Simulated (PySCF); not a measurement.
# Difluoroborane (BHF₂): electronic excitations at several levels of theory

Aim: compute the electronic excitations of Difluoroborane (BHF₂) (`FBF`) at several levels, and see how far they spread and what each costs.

Programs: PySCF 2.14.0, with density-fitted response routines of our own. Each step states its level of theory. These are calculated values for one molecule in the gas phase, unless marked as measured. Atoms count from 0, in the outputs and in this text.

**Experimental background.**

From NIST CCCBDB Release 22 (SRD 101), experimental dipoles, for the gas: dipole moment 0.971 D.

How close the calculation comes is told below.

### 1 Starting geometry

4 atoms, charge 0, multiplicity 1; geometry from: GFN2-xTB.

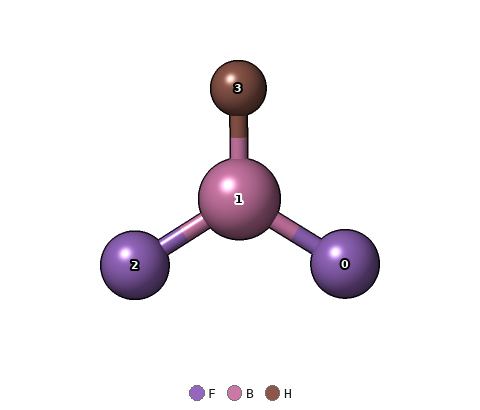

The starting geometry (fluorine purple, boron pink, hydrogen brown), atoms numbered.

### 2 Optimising the geometry at PBE0-D3(BJ)/def2-SVP

Job settings and geometry (Å):

```
{"job": {"xc": "PBE0", "basis": "def2-SVP", "d3": "d3bj", "grid": 1, "kind": "geom"}, "charge": 0, "multiplicity": 1}
F     -0.643320    -1.098640    -0.007280
B      0.060190     0.001660    -0.012830
F     -0.624030     1.114070    -0.000010
H      1.227630    -0.007540    -0.025590
```

Log:

```text
step   0  E = -224.84625156  max force = 0.018024
step   1  E = -224.84513806  max force = 0.018912
step   2  E = -224.84683823  max force = 0.008662
step   3  E = -224.84710238  max force = 0.003953
step   4  E = -224.84674181  max force = 0.009698
step   5  E = -224.84711411  max force = 0.002872
step   6  E = -224.84715280  max force = 0.000460
step   7  E = -224.84715571  max force = 0.000087
optimisation converged
```

Run time: 3.9 s. Hardware: 1 thread, shared host.

Step by step: (the energy doesn't fall at every step)

| step | energy from step 0 (eV) | largest force component (eV/Å) |
| --- | --- | --- |
| 0 | 0.0000 | 0.9268 |
| 1 | 0.0303 | 0.9725 |
| 2 | -0.0160 | 0.4454 |
| 3 | -0.0232 | 0.2033 |
| 4 | -0.0133 | 0.4987 |
| 5 | -0.0235 | 0.1477 |
| 6 | -0.0245 | 0.0237 |
| 7 | -0.0246 | 0.0045 |

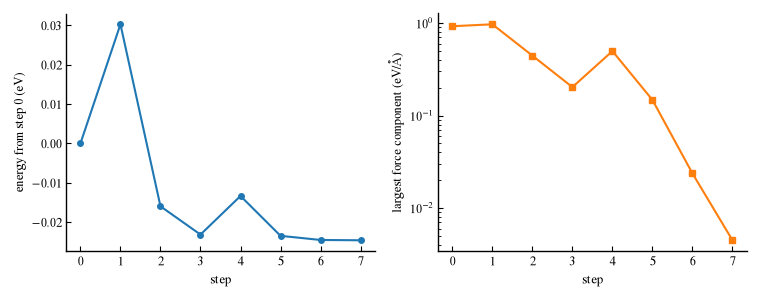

Energy and largest force along the relaxation.

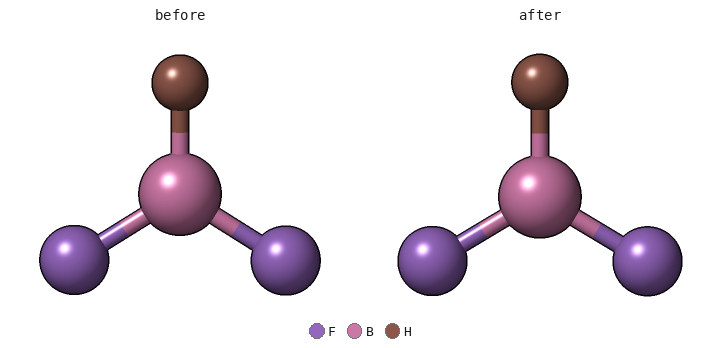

Before and after, at one scale.

Distances of close pairs at the start and the end, largest changes first:

| bond | before (Å) | after (Å) | change (Å) |
| --- | --- | --- | --- |
| B1–H3 | 1.168 | 1.202 | +0.035 |
| F0–B1 | 1.306 | 1.313 | +0.007 |
| B1–F2 | 1.306 | 1.313 | +0.007 |

The end geometry stands in the next job.

| at the end point | value |
| --- | --- |
| point group (found at 0.08 Å tolerance) | C2v |
| rotational constants (GHz, main isotopes) | 73.777, 10.501, 9.193 |
| dipole moment (D) | 0.80 |

### 3 TDDFT and polarisability: PBE0/def2-SVP

Job settings and geometry (Å):

```
{"job": {"kind": "uv", "xc": "PBE0", "basis": "def2-SVP"}, "charge": 0, "multiplicity": 1}
F     -0.641766    -1.118417    -0.008308
B      0.042712     0.002113    -0.012240
F     -0.625433     1.132342     0.003140
H      1.244957    -0.006488    -0.028303
```

Level: TDDFT PBE0/def2-SVP, vertical, gas phase, core orbitals frozen in the response.

Log:

```text
coarse grid: 3880 points
cycle   1  E = -224.7598370440  dE =  2.013e-01  |g| = 5.895e-01  |ddm| = 2.025e+00
cycle   2  E = -224.7037474505  dE =  5.609e-02  |g| = 8.453e-01  |ddm| = 8.986e-01
cycle   3  E = -224.8180228067  dE = -1.143e-01  |g| = 1.233e-02  |ddm| = 5.291e-01
cycle   4  E = -224.8180517530  dE = -2.895e-05  |g| = 2.994e-03  |ddm| = 1.230e-02
cycle   5  E = -224.8180532718  dE = -1.519e-06  |g| = 4.598e-04  |ddm| = 2.947e-03
final grid: 39792 points
cycle   6  E = -224.8464146125  dE = -2.824e-05  |g| = 1.299e-03  |ddm| = 1.233e-02
cycle   7  E = -224.8464149384  dE = -3.259e-07  |g| = 6.385e-04  |ddm| = 2.262e-03
cycle   8  E = -224.8464150251  dE = -8.666e-08  |g| = 1.547e-04  |ddm| = 7.791e-04
cycle   9  E = -224.8464150275  dE = -2.413e-09  |g| = 8.320e-05  |ddm| = 1.330e-04
cycle  10  E = -224.8464150287  dE = -1.189e-09  |g| = 5.487e-06  |ddm| = 5.867e-05
cycle  11  E = -224.8464150287  dE = -4.206e-12  |g| = 6.926e-07  |ddm| = 3.932e-06
converged SCF energy = -224.8464150287

Static polarisability (au): isotropic 12.075, principal 9.383 13.242 13.599

Singlet excitations
state   eV       nm        f      main configurations
  1   8.6915    142.6   0.04554   H->L 0.99
  2   9.7941    126.6   0.00000   H-1->L 1.00
  3  11.2835    109.9   0.04587   H-2->L 0.90
  4  12.0265    103.1   0.13259   H->L+1 0.92
  5  12.3579    100.3   0.02423   H-4->L 0.97
  6  12.6987     97.6   0.10833   H-3->L 0.86
  7  12.8545     96.5   0.00289   H-1->L+1 0.66, H->L+2 0.33
  8  12.8583     96.4   0.00000   H-5->L 1.00
  9  13.3584     92.8   0.00000   H-2->L+1 0.99
 10  13.7154     90.4   0.34977   H->L+2 0.60, H-1->L+1 0.31

Triplet excitations (Tamm-Dancoff, eV): 7.6760 9.5223 9.6163 10.6879
```

Wall time 1.4 s (1 thread, shared host).

The orbitals next to the gap, with their largest atomic shares:

| orbital | eV | atoms |
| --- | --- | --- |
| HOMO−3 | -14.04 | F2 41 %, F0 41 %, B1 19 % |
| HOMO−2 | -12.54 | F0 48 %, F2 48 %, B1 4 % |
| HOMO−1 | -12.12 | F0 48 %, F2 48 %, B1 4 % |
| HOMO | -10.69 | H3 36 %, B1 29 %, F2 18 % |
| LUMO | -0.06 | B1 79 %, F2 10 %, F0 10 % |
| LUMO+1 | 2.72 | B1 81 %, H3 9 %, F0 5 % |
| LUMO+2 | 4.00 | B1 85 %, F2 6 %, F0 6 % |

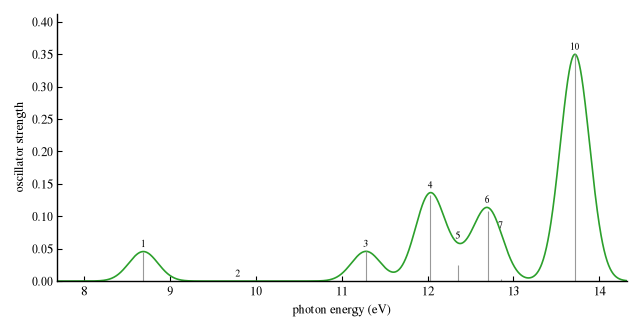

Absorption spectrum from the 10 singlet states computed; above the last one it falls off for lack of states. Lines are broadened to a width of 0.40 eV (Gaussian).

Ground-state properties from the same run:

| property | computed | measured |
| --- | --- | --- |
| dipole moment (D) | 0.80 | 0.97 |
| polarisability (Å³) | 1.79 | – |
| HOMO–LUMO gap (eV) | 10.63 | – |
| −ε(HOMO) (eV) | 10.69 | – |

Measured: gas; NIST CCCBDB Release 22 (SRD 101), experimental dipoles.

### 4 Ultraviolet spectrum: PBE0/def2-TZVP

Job settings and geometry (Å):

```
{"job": {"kind": "uv", "xc": "PBE0", "basis": "def2-TZVP"}, "charge": 0, "multiplicity": 1}
F     -0.641766    -1.118417    -0.008308
B      0.042712     0.002113    -0.012240
F     -0.625433     1.132342     0.003140
H      1.244957    -0.006488    -0.028303
```

With the program's defaults for keys left out, this is: TDDFT PBE0/def2-TZVP, vertical, gas phase, core orbitals frozen in the response.

Log:

```text
coarse grid: 3880 points
cycle   1  E = -225.0613696242  dE =  2.224e-01  |g| = 6.001e-01  |ddm| = 1.553e+00
cycle   2  E = -224.9990322573  dE =  6.234e-02  |g| = 9.078e-01  |ddm| = 6.034e-01
cycle   3  E = -225.1164342207  dE = -1.174e-01  |g| = 1.066e-02  |ddm| = 3.466e-01
cycle   4  E = -225.1164545962  dE = -2.038e-05  |g| = 4.040e-03  |ddm| = 1.162e-02
cycle   5  E = -225.1164569896  dE = -2.393e-06  |g| = 5.489e-04  |ddm| = 3.160e-03
final grid: 39792 points
cycle   6  E = -225.1205650095  dE = -9.462e-05  |g| = 4.152e-03  |ddm| = 3.050e-02
cycle   7  E = -225.1205641597  dE =  8.497e-07  |g| = 4.715e-03  |ddm| = 3.705e-03
cycle   8  E = -225.1205670406  dE = -2.881e-06  |g| = 6.155e-04  |ddm| = 1.967e-03
cycle   9  E = -225.1205670995  dE = -5.894e-08  |g| = 1.043e-04  |ddm| = 3.458e-04
cycle  10  E = -225.1205671018  dE = -2.220e-09  |g| = 1.171e-05  |ddm| = 7.860e-05
cycle  11  E = -225.1205671018  dE = -3.354e-12  |g| = 9.997e-06  |ddm| = 7.777e-06
converged SCF energy = -225.1205671018

Static polarisability (au): isotropic 15.030, principal 12.290 16.134 16.666

Singlet excitations
state   eV       nm        f      main configurations
  1   8.6310    143.6   0.04991   H->L 0.99
  2   9.7898    126.6   0.00000   H-1->L 0.99
  3  10.9831    112.9   0.05818   H->L+1 0.98
  4  11.0526    112.2   0.01533   H-2->L 0.81, H->L+2 0.14
  5  11.7269    105.7   0.04714   H->L+2 0.61, H-1->L+1 0.33
  6  12.0069    103.3   0.27608   H->L+3 0.93
  7  12.2913    100.9   0.02430   H-4->L 0.97
  8  12.4103     99.9   0.24666   H-1->L+1 0.64, H->L+2 0.24, H-2->L 0.10
  9  12.4603     99.5   0.00002   H-2->L+1 0.98
 10  12.4706     99.4   0.00123   H-3->L 0.82, H-1->L+2 0.08

Triplet excitations (Tamm-Dancoff, eV): 7.5530 9.5419 9.6659 10.3136
```

Run time: 2.9 s. Hardware: 1 thread, shared host.

In short: HOMO -10.83 eV, LUMO -0.31 eV; lowest singlet 8.63 eV.

### 5 Excited states and response: PBE0/aug-cc-pVDZ

Job settings and geometry (Å):

```
{"job": {"kind": "uv", "xc": "PBE0", "basis": "aug-cc-pVDZ"}, "charge": 0, "multiplicity": 1}
F     -0.641766    -1.118417    -0.008308
B      0.042712     0.002113    -0.012240
F     -0.625433     1.132342     0.003140
H      1.244957    -0.006488    -0.028303
```

Method: TDDFT PBE0/aug-cc-pVDZ, vertical, gas phase, core orbitals frozen in the response.

Log:

```text
coarse grid: 3880 points
cycle   1  E = -224.9906342273  dE =  2.331e-01  |g| = 5.324e-01  |ddm| = 4.616e+00
cycle   2  E = -224.9393183375  dE =  5.132e-02  |g| = 7.915e-01  |ddm| = 1.573e+00
cycle   3  E = -225.0386437818  dE = -9.933e-02  |g| = 1.493e-02  |ddm| = 8.598e-01
cycle   4  E = -225.0386817655  dE = -3.798e-05  |g| = 4.915e-03  |ddm| = 5.100e-02
cycle   5  E = -225.0386864346  dE = -4.669e-06  |g| = 4.664e-04  |ddm| = 1.077e-02
final grid: 39792 points
cycle   6  E = -225.0401158837  dE = -3.228e-05  |g| = 1.504e-03  |ddm| = 8.036e-02
cycle   7  E = -225.0401162877  dE = -4.040e-07  |g| = 8.333e-04  |ddm| = 7.939e-03
cycle   8  E = -225.0401164299  dE = -1.422e-07  |g| = 2.386e-04  |ddm| = 2.220e-03
cycle   9  E = -225.0401164368  dE = -6.932e-09  |g| = 9.816e-05  |ddm| = 3.665e-04
cycle  10  E = -225.0401164385  dE = -1.673e-09  |g| = 7.169e-06  |ddm| = 1.480e-04
cycle  11  E = -225.0401164385  dE = -6.253e-12  |g| = 2.892e-06  |ddm| = 1.362e-05
converged SCF energy = -225.0401164385

Static polarisability (au): isotropic 16.300, principal 13.697 17.375 17.830

Singlet excitations
state   eV       nm        f      main configurations
  1   8.5232    145.5   0.04942   H->L 0.97
  2   9.7126    127.7   0.00000   H-1->L 0.97
  3  10.2095    121.4   0.00792   H->L+1 0.98
  4  10.5123    117.9   0.16473   H->L+2 0.98
  5  10.5465    117.6   0.01405   H->L+3 0.89, H-2->L 0.09
  6  11.0125    112.6   0.04737   H-2->L 0.72, H-1->L+1 0.16
  7  11.0333    112.4   0.00817   H->L+4 0.97
  8  11.5914    107.0   0.10322   H-1->L+1 0.78, H-2->L 0.12
  9  11.6913    106.0   0.02065   H->L+5 0.95
 10  11.8401    104.7   0.00000   H-2->L+1 0.92

Triplet excitations (Tamm-Dancoff, eV): 7.4306 9.4695 9.5981 9.8369
```

It took 2.3 s on 1 thread, shared host.

In short: HOMO -10.86 eV, LUMO -0.52 eV; lowest singlet 8.52 eV.

### 6 TDDFT and polarisability: PBE0/aug-cc-pVTZ

Job settings and geometry (Å):

```
{"job": {"kind": "uv", "xc": "PBE0", "basis": "aug-cc-pVTZ"}, "charge": 0, "multiplicity": 1}
F     -0.641766    -1.118417    -0.008308
B      0.042712     0.002113    -0.012240
F     -0.625433     1.132342     0.003140
H      1.244957    -0.006488    -0.028303
```

Level: TDDFT PBE0/aug-cc-pVTZ, vertical, gas phase, core orbitals frozen in the response.

Log:

```text
coarse grid: 3880 points
cycle   1  E = -225.0579633357  dE =  2.234e-01  |g| = 5.967e-01  |ddm| = 3.642e+00
cycle   2  E = -224.9960933056  dE =  6.187e-02  |g| = 9.094e-01  |ddm| = 1.445e+00
cycle   3  E = -225.1120489133  dE = -1.160e-01  |g| = 1.159e-02  |ddm| = 8.294e-01
cycle   4  E = -225.1120712813  dE = -2.237e-05  |g| = 4.626e-03  |ddm| = 1.830e-02
cycle   5  E = -225.1120744521  dE = -3.171e-06  |g| = 5.970e-04  |ddm| = 6.140e-03
final grid: 39792 points
cycle   6  E = -225.1114748325  dE = -1.012e-04  |g| = 3.406e-03  |ddm| = 1.103e-01
cycle   7  E = -225.1114747368  dE =  9.570e-08  |g| = 3.329e-03  |ddm| = 7.643e-03
cycle   8  E = -225.1114761057  dE = -1.369e-06  |g| = 7.095e-04  |ddm| = 3.571e-03
cycle   9  E = -225.1114761773  dE = -7.164e-08  |g| = 1.145e-04  |ddm| = 9.153e-04
cycle  10  E = -225.1114761798  dE = -2.515e-09  |g| = 2.012e-05  |ddm| = 1.836e-04
cycle  11  E = -225.1114761798  dE = -3.951e-11  |g| = 1.070e-05  |ddm| = 2.704e-05
converged SCF energy = -225.1114761798

Static polarisability (au): isotropic 16.602, principal 14.188 17.555 18.063

Singlet excitations
state   eV       nm        f      main configurations
  1   8.5601    144.8   0.05255   H->L 0.97
  2   9.7455    127.2   0.00000   H-1->L 0.96
  3  10.1132    122.6   0.00252   H->L+1 0.98
  4  10.4532    118.6   0.15930   H->L+2 0.98
  5  10.5157    117.9   0.01560   H->L+3 0.89
  6  10.9462    113.3   0.00748   H->L+4 0.96
  7  11.0012    112.7   0.03854   H-2->L 0.72, H-1->L+1 0.15
  8  11.4936    107.9   0.08684   H-1->L+1 0.76, H-2->L 0.13
  9  11.6610    106.3   0.01574   H->L+5 0.94
 10  11.7693    105.3   0.00000   H-2->L+1 0.89

Triplet excitations (Tamm-Dancoff, eV): 7.4710 9.5092 9.6409 9.7749
```

It took 5.5 s on 1 thread, shared host.

This run: HOMO -10.86 eV, LUMO -0.49 eV; lowest singlet 8.56 eV.

### 7 TDDFT and polarisability: PBE0/def2-TZVPD

Job settings and geometry (Å):

```
{"job": {"kind": "uv", "xc": "PBE0", "basis": "def2-TZVPD"}, "charge": 0, "multiplicity": 1}
F     -0.641766    -1.118417    -0.008308
B      0.042712     0.002113    -0.012240
F     -0.625433     1.132342     0.003140
H      1.244957    -0.006488    -0.028303
```

Level: TDDFT PBE0/def2-TZVPD, vertical, gas phase, core orbitals frozen in the response.

Log:

```text
coarse grid: 3880 points
cycle   1  E = -225.0615162837  dE =  2.253e-01  |g| = 6.043e-01  |ddm| = 1.436e+00
cycle   2  E = -224.9968108529  dE =  6.471e-02  |g| = 9.191e-01  |ddm| = 6.244e-01
cycle   3  E = -225.1172364747  dE = -1.204e-01  |g| = 1.148e-02  |ddm| = 3.656e-01
cycle   4  E = -225.1172595708  dE = -2.310e-05  |g| = 4.503e-03  |ddm| = 1.418e-02
cycle   5  E = -225.1172626466  dE = -3.076e-06  |g| = 5.876e-04  |ddm| = 3.009e-03
final grid: 39792 points
cycle   6  E = -225.1213644118  dE = -9.558e-05  |g| = 4.139e-03  |ddm| = 3.312e-02
cycle   7  E = -225.1213635846  dE =  8.273e-07  |g| = 4.686e-03  |ddm| = 3.792e-03
cycle   8  E = -225.1213664324  dE = -2.848e-06  |g| = 6.349e-04  |ddm| = 1.879e-03
cycle   9  E = -225.1213664947  dE = -6.233e-08  |g| = 1.066e-04  |ddm| = 3.835e-04
cycle  10  E = -225.1213664970  dE = -2.314e-09  |g| = 1.182e-05  |ddm| = 7.733e-05
cycle  11  E = -225.1213664970  dE = -4.434e-12  |g| = 1.024e-05  |ddm| = 8.590e-06
converged SCF energy = -225.1213664970

Static polarisability (au): isotropic 16.626, principal 14.256 17.592 18.031

Singlet excitations
state   eV       nm        f      main configurations
  1   8.5775    144.5   0.05146   H->L 0.98
  2   9.7553    127.1   0.00000   H-1->L 0.99
  3  10.1881    121.7   0.00479   H->L+1 0.99
  4  10.8835    113.9   0.00057   H-2->L 0.58, H->L+3 0.38
  5  10.9710    113.0   0.24946   H->L+2 0.99
  6  11.1802    110.9   0.03791   H->L+3 0.40, H-1->L+1 0.35, H-2->L 0.20
  7  11.6665    106.3   0.18344   H-1->L+1 0.61, H->L+3 0.20, H-2->L 0.16
  8  11.8386    104.7   0.00000   H-2->L+1 0.94
  9  12.1626    101.9   0.03759   H->L+4 0.88
 10  12.2471    101.2   0.01068   H-4->L 0.88

Triplet excitations (Tamm-Dancoff, eV): 7.4808 9.5152 9.6472 9.8240
```

It took 4.2 s on 1 thread, shared host.

Key values: HOMO -10.86 eV, LUMO -0.42 eV; lowest singlet 8.58 eV.

### 8 Ultraviolet spectrum: PBE0/6-31+G*

Job settings and geometry (Å):

```
{"job": {"kind": "uv", "xc": "PBE0", "basis": "6-31+G*"}, "charge": 0, "multiplicity": 1}
F     -0.641766    -1.118417    -0.008308
B      0.042712     0.002113    -0.012240
F     -0.625433     1.132342     0.003140
H      1.244957    -0.006488    -0.028303
```

Level: TDDFT PBE0/6-31+G*, vertical, gas phase, core orbitals frozen in the response.

Log:

```text
coarse grid: 3880 points
cycle   1  E = -224.9761315957  dE =  2.200e-01  |g| = 5.195e-01  |ddm| = 1.678e+00
cycle   2  E = -224.9288450181  dE =  4.729e-02  |g| = 7.672e-01  |ddm| = 7.109e-01
cycle   3  E = -225.0217179719  dE = -9.287e-02  |g| = 1.380e-02  |ddm| = 4.159e-01
cycle   4  E = -225.0217545046  dE = -3.653e-05  |g| = 4.445e-03  |ddm| = 1.489e-02
cycle   5  E = -225.0217589321  dE = -4.427e-06  |g| = 5.125e-04  |ddm| = 3.951e-03
final grid: 39792 points
cycle   6  E = -225.0271107497  dE = -2.100e-05  |g| = 1.500e-03  |ddm| = 1.704e-02
cycle   7  E = -225.0271111218  dE = -3.721e-07  |g| = 1.041e-03  |ddm| = 2.474e-03
cycle   8  E = -225.0271113443  dE = -2.225e-07  |g| = 3.669e-04  |ddm| = 9.342e-04
cycle   9  E = -225.0271113646  dE = -2.028e-08  |g| = 6.010e-05  |ddm| = 2.199e-04
cycle  10  E = -225.0271113652  dE = -5.801e-10  |g| = 6.253e-06  |ddm| = 3.597e-05
converged SCF energy = -225.0271113652

Static polarisability (au): isotropic 14.520, principal 11.133 15.799 16.630

Singlet excitations
state   eV       nm        f      main configurations
  1   8.6570    143.2   0.05111   H->L 0.97
  2   9.8044    126.5   0.00000   H-1->L 0.97
  3  10.3460    119.8   0.01425   H->L+1 0.99
  4  10.7439    115.4   0.01189   H->L+3 0.84, H-2->L 0.15
  5  10.7902    114.9   0.19071   H->L+2 0.99
  6  11.1492    111.2   0.05011   H-2->L 0.62, H-1->L+1 0.25, H->L+3 0.09
  7  11.4002    108.8   0.01621   H->L+4 0.97
  8  11.7123    105.9   0.16112   H-1->L+1 0.72, H-2->L 0.18
  9  11.9194    104.0   0.00000   H-2->L+1 0.96
 10  12.1866    101.7   0.00098   H-1->L+3 0.78, H-3->L 0.20

Triplet excitations (Tamm-Dancoff, eV): 7.6853 9.5586 9.6956 9.9398
```

Run time: 1.6 s. Hardware: 1 thread, shared host.

This run: HOMO -10.91 eV, LUMO -0.43 eV; lowest singlet 8.66 eV.

### 9 Comparing the runs: electronic excitations

Excitations and ground-state properties, with basis size and wall time:

| run | lowest singlet (eV) | brightest (eV) | f | gap (eV) | α (Å³) | μ (D) | functions | time |
| --- | --- | --- | --- | --- | --- | --- | --- | --- |
| PBE0/def2-SVP | 8.69 | 13.72 | 0.350 | 10.63 | 1.79 | 0.80 | 47 | 1.4 s |
| PBE0/def2-TZVP | 8.63 | 12.01 | 0.276 | 10.52 | 2.23 | 0.88 | 99 | 2.9 s |
| PBE0/aug-cc-pVDZ | 8.52 | 10.51 | 0.165 | 10.33 | 2.42 | 0.89 | 78 | 2.3 s |
| PBE0/aug-cc-pVTZ | 8.56 | 10.45 | 0.159 | 10.37 | 2.46 | 0.90 | 161 | 5.5 s |
| PBE0/def2-TZVPD | 8.58 | 10.97 | 0.249 | 10.44 | 2.46 | 0.90 | 126 | 4.2 s |
| PBE0/6-31+G* | 8.66 | 10.79 | 0.191 | 10.49 | 2.15 | 0.95 | 56 | 1.6 s |

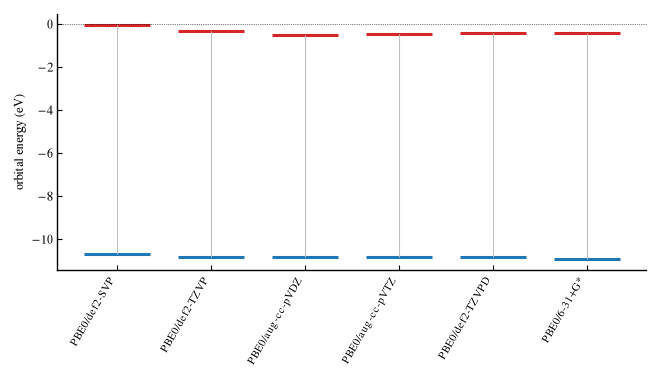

HOMO (blue) and LUMO (red) run by run.

Measured dipole: 0.97 D (gas; NIST CCCBDB Release 22 (SRD 101), experimental dipoles).

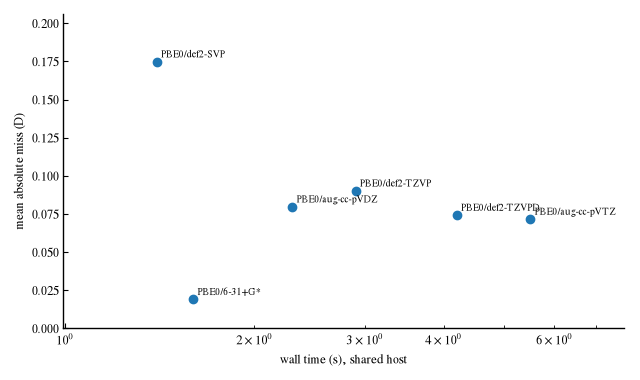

Cost against miss for the measured dipole.

### 10 What came out

| quantity | value |
| --- | --- |
| point group | C2v |
| rotational constants (main isotopes) | 73.78, 10.50, 9.19 GHz |
| lowest singlet (PBE0/def2-SVP) | 8.69 eV (143 nm), f = 0.046 |
| brightest single state of those computed | state 10, 13.72 eV, f = 0.350 |
| lowest triplet | 7.68 eV |
| range of the lowest singlet | 8.52 to 8.69 eV |

What this shows: Single values in the summary come from the first run of each kind that ended normally (PBE0/def2-SVP), which need not be the best level. The optimisation took 7 steps and gained 0.025 eV; among the close pairs (by a distance rule), B1–H3 changed most, from 1.168 to 1.202 Å. The lowest singlet, at 8.69 eV, is HOMO→LUMO 0.99 and is weak; of the 10 states computed, the strongest absorption comes from state 10 at 13.72 eV (the last computed, so partners may be missing). The lowest triplet lies 1.02 eV below the lowest singlet (triplets in Tamm-Dancoff, singlets in full TDDFT). States above −ε(HOMO) lie where TDDFT describes them poorly and they hang on the basis; the brightest is among them. The basis of PBE0/def2-SVP has no diffuse functions, so Rydberg states are missing and the high states are unreliable. The dipole moment, 0.80 D, compares with 0.97 D measured. The lowest singlet runs from 8.52 eV (PBE0/aug-cc-pVDZ) to 8.69 eV (PBE0/def2-SVP), while the orbital gap spans 10.33 to 10.63 eV. The lowest state need not be the same one in every run. The runs solved for a few states only, so the brightest column depends on that window. For the measured dipole, PBE0/6-31+G* misses least (0.02 D, 1.6 s) and PBE0/def2-SVP most (0.17 D, 1.4 s). One molecule ranks no method: errors cancel, and vibration and temperature are missing from all runs.
